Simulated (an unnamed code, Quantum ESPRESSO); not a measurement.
# SiC (Moissanite 3C): what goes wrong in a phonon run

What do faulty inputs do to a phonon run on SiC (Moissanite 3C)?

Main program and level: Quantum ESPRESSO 7.5; DFT PBE, scalar-relativistic, plane waves, SG15 norm-conserving pseudopotentials.

**1. The starting structure**

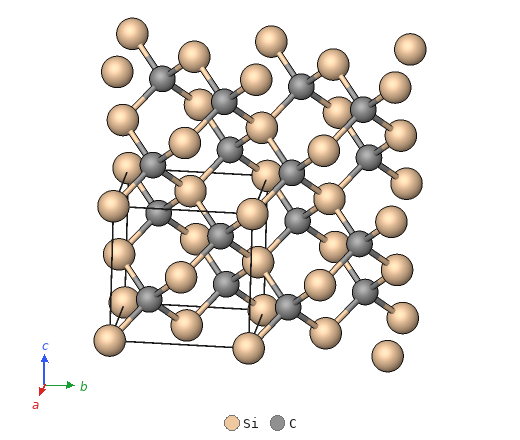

Start, viewed slightly off an axis; silicon light orange, carbon grey. 1×2×2 cells are drawn. This picture shows the conventional cell, with its axes. Bonds to atoms that aren't drawn are left out. Some periodic images of atoms are drawn too.

As a file:

```
Si C
1.0
    -2.19063    0.00000    2.19063
     0.00000    2.19063    2.19063
    -2.19063    2.19063    0.00000
Si C
1 1
Cartesian
  0.0000 0.0000 0.0000
  -1.0953 1.0953 1.0953
```

**2. Ground state**

Perturbation theory inherits every error of the wavefunctions, so the threshold is set near the limit of the arithmetic. With a gap, occupations are fixed, which also allows the response to an electric field.

File scf.in:

```
&CONTROL
  calculation = 'scf'
  prefix      = 'x'
  outdir      = './tmp'
  pseudo_dir  = './pseudo'
  tprnfor     = .true.
  tstress     = .true.
/
&SYSTEM
  ibrav       = 2
  celldm(1)   = 8.27937174
  nat         = 2
  ntyp        = 2
  ecutwfc     = 80.0
  occupations = 'fixed'
  nbnd        = 6
/
&ELECTRONS
  conv_thr         = 1.0d-12
  mixing_beta      = 0.7
  electron_maxstep = 100
/
ATOMIC_SPECIES
 Si     28.0850  Si.upf
 C      12.0110  C.upf
ATOMIC_POSITIONS crystal
 Si     0.000000000   0.000000000   0.000000000
 C      0.250000000   0.250000000   0.250000000
K_POINTS automatic
 12 12 12 0 0 0
```

Command:

```
OMP_NUM_THREADS=1 mpirun -n 2 pw.x -nk 2 -in scf.in > scf.out
```

Log:

```text
[banners, grids, parts of the stress and lines that vanish by symmetry left out]
Program PWSCF v.7.5
     bravais-lattice index     =            2
     lattice parameter (alat)  =       8.2794  a.u.
[...]
kinetic-energy cutoff     =      80.0000  Ry
     charge density cutoff     =     320.0000  Ry
     scf convergence threshold =      1.0E-12
[...]
Exchange-correlation= PBE
                           (   1   4   3   4   0   0   0)
[...]
24 Sym. Ops. (no inversion) found
[...]
number of k points=    72
[...]
End of self-consistent calculation
[...]
highest occupied, lowest unoccupied level (ev):     9.2526   10.6505
!    total energy              =     -19.31625611 Ry
[...]
convergence has been achieved in  12 iterations
[...]
atom    1 type  1   force =     0.00000000    0.00000000    0.00000000
     atom    2 type  2   force =     0.00000000   -0.00000000    0.00000000
     Total force =     0.000000     Total SCF correction =     0.000000
[...]
total   stress  (Ry/bohr**3)                   (kbar)     P=        0.06
[...]
XML data file, charge density, pseudopotentials, collected wavefunctions

   JOB DONE.
```

Run time: 26 s. Hardware: 2 MPI ranks of Arm Neoverse N1, shared host.

Numbers from this step:

```
volume per atom   : 10.51 Å³
pressure          : 0.006000 GPa
gap on the k-mesh : 1.398 eV
```

The cell stands at 0.0060 GPa, close enough for phonons.

**3. Zone-centre response**

At q = 0 one unit cell holds all displacements; symmetry groups them into irreducible representations that are solved one by one. The response to a field gives ε∞ and the Born charges, which polar modes need.

File ph.in:

```
phonons
&INPUTPH
  prefix = 'x'
  outdir = './tmp'
  fildyn = 'g.dyn'
  tr2_ph = 1.0d-18
  epsil  = .true.
/
0.000000000 0.000000000 0.000000000
```

Command:

```
OMP_NUM_THREADS=1 mpirun -n 2 ph.x -nk 2 -in ph.in > ph.out
```

Log:

```text
[banners, grids, parts of the stress and lines that vanish by symmetry left out]
[banner, memory and clock lines left out]
Program PHONON v.7.5

     ./tmp/x.save/

     IMPORTANT: XC functional enforced from input :
     Exchange-correlation= PBE
                           (   1   4   3   4   0   0   0)
     Any further DFT definition will be discarded
     Please, verify this is what you really want

     G-vector sticks info

     Reading collected, re-writing distributed wavefunctions in ./tmp/

     Number and degeneracy of irreps per q-point
       N         xq(1)         xq(2)         xq(3)   N irreps
       1   0.000000000   0.000000000   0.000000000       2
        3   3

     Calculation of q =    0.0000000   0.0000000   0.0000000

     phonons

     bravais-lattice index     =            2
     lattice parameter (alat)  =       8.2794  a.u.
     unit-cell volume          =     141.8836 (a.u.)^3
     number of atoms/cell      =            2
     number of atomic types    =            2
     kinetic-energy cut-off    =      80.0000  Ry
     charge density cut-off    =     320.0000  Ry
     convergence threshold     =      1.0E-18
     beta                      =       0.7000
     number of iterations used =            4
     Exchange-correlation= PBE
                           (   1   4   3   4   0   0   0)

     celldm(1)=    8.27937  celldm(2)=    0.00000  celldm(3)=    0.00000
     celldm(4)=    0.00000  celldm(5)=    0.00000  celldm(6)=    0.00000

     crystal axes: (cart. coord. in units of alat)
               a(1) = ( -0.5000  0.0000  0.5000 )
               a(2) = (  0.0000  0.5000  0.5000 )
               a(3) = ( -0.5000  0.5000  0.0000 )

     reciprocal axes: (cart. coord. in units 2 pi/alat)
               b(1) = ( -1.0000 -1.0000  1.0000 )
               b(2) = (  1.0000  1.0000  1.0000 )
               b(3) = ( -1.0000  1.0000 -1.0000 )

     Atoms inside the unit cell:

     Cartesian axes

     site n.  atom      mass           positions (alat units)
        1  Si     28.0850   tau(    1) = (    0.00000    0.00000    0.00000  )
        2  C      12.0110   tau(    2) = (   -0.25000    0.25000    0.25000  )

     Computing dynamical matrix for
                    q = (   0.0000000   0.0000000   0.0000000 )

     25 Sym.Ops. (with q -> -q+G )

     G cutoff =  555.6291  (  13731 G-vectors)     FFT grid: ( 36, 36, 36)
     number of k points=    72
                       cart. coord. in units 2pi/alat
        k(    1) = (   0.0000000   0.0000000   0.0000000), wk =   0.0011574
        k(    2) = (  -0.0833333   0.0833333  -0.0833333), wk =   0.0092593
        k(    3) = (  -0.1666667   0.1666667  -0.1666667), wk =   0.0092593
        [... further k-points left out ...]

     PseudoPot. # 1 for Si read from file:
     ./pseudo/Si.upf
     Pseudo is Norm-conserving, Zval =  4.0
     Using radial grid of  602 points,  4 beta functions with:
                l(1) =   0
                l(2) =   0
                l(3) =   1
                l(4) =   1

     PseudoPot. # 2 for C  read from file:
     ./pseudo/C.upf
     Pseudo is Norm-conserving, Zval =  4.0
     Using radial grid of  602 points,  4 beta functions with:
                l(1) =   0
                l(2) =   0
                l(3) =   1
                l(4) =   1

     Mode symmetry, T_d (-43m)  point group:

     Electric field:
     Dielectric constant
     Born effective charges as d Force / d E

     Atomic displacements:
     There are    2 irreducible representations

     Representation     1      3 modes -  To be done

     Representation     2      3 modes -  To be done

     Alpha used in Ewald sum =   2.8000

     Electric Fields Calculation

      thresh= 1.000E-02 alpha_mix =  0.700 |ddv_scf|^2 =  3.609E-08

      thresh= 1.900E-05 alpha_mix =  0.700 |ddv_scf|^2 =  1.054E-09

      thresh= 3.246E-06 alpha_mix =  0.700 |ddv_scf|^2 =  1.056E-10

      thresh= 1.027E-06 alpha_mix =  0.700 |ddv_scf|^2 =  5.605E-13

      thresh= 7.487E-08 alpha_mix =  0.700 |ddv_scf|^2 =  4.981E-15

      thresh= 7.058E-09 alpha_mix =  0.700 |ddv_scf|^2 =  1.067E-16

      thresh= 1.033E-09 alpha_mix =  0.700 |ddv_scf|^2 =  1.224E-18

      thresh= 1.106E-10 alpha_mix =  0.700 |ddv_scf|^2 =  3.833E-20

     End of electric fields calculation

          Dielectric constant in cartesian axis

          (       6.978443295      -0.000000000      -0.000000000 )
          (      -0.000000000       6.978443295       0.000000000 )
          (      -0.000000000       0.000000000       6.978443295 )

          Effective charges (d Force / dE) in cartesian axis without acoustic sum rule applied (asr)

           atom    1  Si    Mean Z*:        2.71571
      Ex  (        2.71571        0.00000        0.00000 )
      Ey  (        0.00000        2.71571       -0.00000 )
      Ez  (        0.00000       -0.00000        2.71571 )
           atom    2  C     Mean Z*:       -2.71619
      Ex  (       -2.71619       -0.00000       -0.00000 )
      Ey  (       -0.00000       -2.71619        0.00000 )
      Ez  (       -0.00000        0.00000       -2.71619 )

          Effective charges Sum: Mean:       -0.00048
             -0.00048       -0.00000       -0.00000
             -0.00000       -0.00048        0.00000
             -0.00000        0.00000       -0.00048

          Effective charges (d Force / dE) in cartesian axis with asr applied:
           atom    1  Si    Mean Z*:        2.71595
      E*x (        2.71595        0.00000        0.00000 )
      E*y (        0.00000        2.71595       -0.00000 )
      E*z (        0.00000       -0.00000        2.71595 )
           atom    2  C     Mean Z*:       -2.71595
      E*x (       -2.71595       -0.00000       -0.00000 )
      E*y (       -0.00000       -2.71595        0.00000 )
      E*z (       -0.00000        0.00000       -2.71595 )

     Representation #   1 modes #   1   2   3

     Self-consistent Calculation

      thresh= 1.000E-02 alpha_mix =  0.700 |ddv_scf|^2 =  2.381E-07

      thresh= 4.880E-05 alpha_mix =  0.700 |ddv_scf|^2 =  3.503E-09

      thresh= 5.918E-06 alpha_mix =  0.700 |ddv_scf|^2 =  1.265E-10

      thresh= 1.125E-06 alpha_mix =  0.700 |ddv_scf|^2 =  4.098E-14

      thresh= 2.024E-08 alpha_mix =  0.700 |ddv_scf|^2 =  1.327E-15

      thresh= 3.643E-09 alpha_mix =  0.700 |ddv_scf|^2 =  7.149E-18

      thresh= 2.674E-10 alpha_mix =  0.700 |ddv_scf|^2 =  4.103E-19

     End of self-consistent calculation

     Convergence has been achieved

     Representation #   2 modes #   4   5   6

     Self-consistent Calculation

      thresh= 1.000E-02 alpha_mix =  0.700 |ddv_scf|^2 =  1.411E-08

      thresh= 1.188E-05 alpha_mix =  0.700 |ddv_scf|^2 =  7.378E-10

      thresh= 2.716E-06 alpha_mix =  0.700 |ddv_scf|^2 =  5.451E-11

      thresh= 7.383E-07 alpha_mix =  0.700 |ddv_scf|^2 =  2.134E-13

      thresh= 4.619E-08 alpha_mix =  0.700 |ddv_scf|^2 =  5.290E-15

      thresh= 7.273E-09 alpha_mix =  0.700 |ddv_scf|^2 =  5.565E-18

      thresh= 2.359E-10 alpha_mix =  0.700 |ddv_scf|^2 =  5.835E-19

     End of self-consistent calculation

     Convergence has been achieved

     Number of q in the star =    1
     List of q in the star:
          1   0.000000000   0.000000000   0.000000000

          Dielectric constant in cartesian axis

          (       6.978443295      -0.000000000      -0.000000000 )
          (      -0.000000000       6.978443295       0.000000000 )
          (      -0.000000000       0.000000000       6.978443295 )

          Effective charges (d Force / dE) in cartesian axis without acoustic sum rule applied (asr)

           atom    1  Si    Mean Z*:        2.71571
      Ex  (        2.71571        0.00000        0.00000 )
      Ey  (        0.00000        2.71571       -0.00000 )
      Ez  (        0.00000       -0.00000        2.71571 )
           atom    2  C     Mean Z*:       -2.71619
      Ex  (       -2.71619       -0.00000       -0.00000 )
      Ey  (       -0.00000       -2.71619        0.00000 )
      Ez  (       -0.00000        0.00000       -2.71619 )

          Effective charges Sum: Mean:       -0.00048
             -0.00048       -0.00000       -0.00000
             -0.00000       -0.00048        0.00000
             -0.00000        0.00000       -0.00048

          Effective charges (d Force / dE) in cartesian axis with asr applied:
           atom    1  Si    Mean Z*:        2.71595
      E*x (        2.71595        0.00000        0.00000 )
      E*y (        0.00000        2.71595       -0.00000 )
      E*z (        0.00000       -0.00000        2.71595 )
           atom    2  C     Mean Z*:       -2.71595
      E*x (       -2.71595       -0.00000       -0.00000 )
      E*y (       -0.00000       -2.71595        0.00000 )
      E*z (       -0.00000        0.00000       -2.71595 )

     Diagonalizing the dynamical matrix

     q = (    0.000000000   0.000000000   0.000000000 )

 **************************************************************************
     freq (    1) =       1.009265 [THz] =      33.665459 [cm-1]
     freq (    2) =       1.009265 [THz] =      33.665459 [cm-1]
     freq (    3) =       1.009265 [THz] =      33.665459 [cm-1]
     freq (    4) =      23.234923 [THz] =     775.033591 [cm-1]
     freq (    5) =      23.234923 [THz] =     775.033591 [cm-1]
     freq (    6) =      23.234923 [THz] =     775.033591 [cm-1]
 **************************************************************************

     Mode symmetry, T_d (-43m)  point group:

     freq (   1-   3) =         33.7  [cm-1]   --> T_2  G_15 P_4   I+R
     freq (   4-   6) =        775.0  [cm-1]   --> T_2  G_15 P_4   I+R
```

Run time: 5.7 min. Hardware: 2 MPI ranks.

Read from the output:

| Property | Result |
| --- | --- |
| miss of the charge sum rule | 4.80e-4 e |
| largest acoustic frequency at the zone centre before the sum rule | 33.67 cm⁻¹ |
| highest optical zone-centre mode (no LO-TO term) | 775.0 cm⁻¹ |
| lowest optical zone-centre mode | 775.0 cm⁻¹ |
| mean high-frequency dielectric constant | 6.978 |
| largest Born charge in size (third of the trace) | 2.716 e |

Born charge (rows field, columns displacement), before the sum rule (e), principal values of the symmetric part by kind of site:

```
atom  atoms with these values    low  middle   high   mean
 Si1                        1   2.72    2.72   2.72   2.72
  C2                        1  -2.72   -2.72  -2.72  -2.72
```

In full for Si1:

```
2.72 0.00 0.00
0.00 2.72 0.00
0.00 0.00 2.72
```

High-frequency dielectric tensor:

```
6.98 0.00 0.00
0.00 6.98 0.00
0.00 0.00 6.98
```

The acoustic modes at Γ come out as far as 33.7 cm⁻¹ from zero, where they should vanish, a sizeable error of basis and grid; the Born charges miss their sum rule by 4.8e-4 e, which is good.

**4. Zone-centre response: ldisp without a mesh**

It starts from a fresh copy of the ground state of step 2.

File ph.in:

```
phonons
&INPUTPH
  prefix = 'x'
  outdir = './tmp'
  fildyn = 'b.dyn'
  tr2_ph = 1.0d-18
  epsil  = .true.
  ldisp  = .true.
/
0.000000000 0.000000000 0.000000000
```

Log:

```text
[banner, memory and clock lines left out]
Program PHONON v.7.5

     ./tmp/x.save/

     IMPORTANT: XC functional enforced from input :
     Exchange-correlation= PBE
                           (   1   4   3   4   0   0   0)
     Any further DFT definition will be discarded
     Please, verify this is what you really want

     G-vector sticks info

     Reading collected, re-writing distributed wavefunctions in ./tmp/

 %%%%%%%%%%%%%%%%%%%%%%%%%%%%%%%%%%%%%%%%%%%%%%%%%%%%%%%%%%%%%%%%%%%%%%%%%%%%%%
     Error in routine phq_readin (1):
     nq1, nq2, and nq3 must be greater than 0
 %%%%%%%%%%%%%%%%%%%%%%%%%%%%%%%%%%%%%%%%%%%%%%%%%%%%%%%%%%%%%%%%%%%%%%%%%%%%%%

     stopping ...
[abort message of the MPI launcher left out]
[abort message of the MPI launcher left out]
```

It took 6.9 s on 2 MPI ranks.

The program refused the input: “Error in routine phq_readin (1): nq1, nq2, and nq3 must be greater than 0”.

The fault: ldisp without a mesh.

ldisp needs nq1, nq2 and nq3.

**5. Linear response at Γ: no wavevector line**

It starts from a fresh copy of the ground state of step 2.

File ph.in:

```
phonons
&INPUTPH
  prefix = 'x'
  outdir = './tmp'
  fildyn = 'b.dyn'
  tr2_ph = 1.0d-18
  epsil  = .true.
/
```

Log:

```text
[banner, memory and clock lines left out]
Program PHONON v.7.5

[abort message of the MPI launcher left out]

 %%%%%%%%%%%%%%%%%%%%%%%%%%%%%%%%%%%%%%%%%%%%%%%%%%%%%%%%%%%%%%%%%%%%%%%%%%%%%%
     Error in routine phq_readin (1):
     reading xq
 %%%%%%%%%%%%%%%%%%%%%%%%%%%%%%%%%%%%%%%%%%%%%%%%%%%%%%%%%%%%%%%%%%%%%%%%%%%%%%

     stopping ...
[abort message of the MPI launcher left out]
```

The job ended after 1.4 s (2 MPI ranks).

The program refused the input: “Error in routine phq_readin (1): reading xq”.

The fault: no wavevector line.

Without ldisp the wavevector has to follow the namelist.

**6. What came out**

```json
{"Ldisp without a mesh (ph.x)": "refused: Error in routine phq_readin (1): nq1, nq2, and nq3 must be greater than 0", "No wavevector line (ph.x)": "refused: Error in routine phq_readin (1): reading xq"}
```

An error message ends the chain for ldisp without a mesh and no wavevector line.

[Host names and launcher messages were left out of these logs when they were recorded.]

[Logs are printed without paths, hosts, clocks, repeated set-up lines and the standing remarks that a program may print on its own settings, such as how far it seeks lower states.]

[Hosts, paths, dates, database ids (printed as entryN), source tags and the programs' standing remarks are cut or masked in the printed files.]
